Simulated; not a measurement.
# Mn on the Al site in Al₂O₃: how the atoms around it move

Mn on the Al site in Al₂O₃, a crystal with space group R3̄c: charge state +1, in a supercell of 80 atoms whose total spin moment was set to 1 μB. The atoms were relaxed with PBEsol.

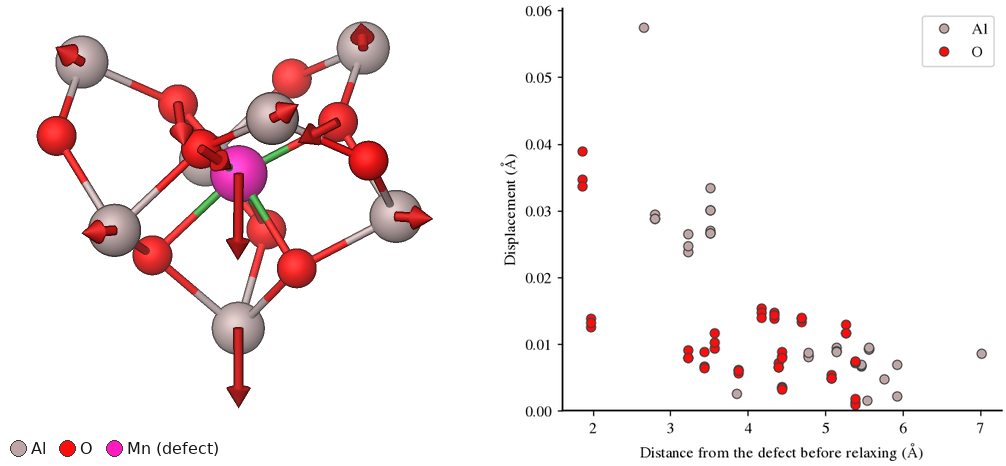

Left: the surroundings of the defect before relaxing, with arrows 24 times as long as the displacements. Right: how far each other atom moves.

The nearest neighbours of the Mn atom are six O. Their distance from it shrinks from 1.92 to 1.90 Å on average. The largest displacement of another atom is 0.06 Å; beyond 4.8 Å, half the shortest distance between a defect and its periodic image, no atom moves by more than 0.02 Å.

Run time: 6.1 min on 4 threads of Arm Neoverse V1, shared host (relaxation of atoms, PBEsol, spin-polarised, MnAl31O48, 80 atoms, charge +1, k-mesh 1×1×1, cutoff 420 eV).
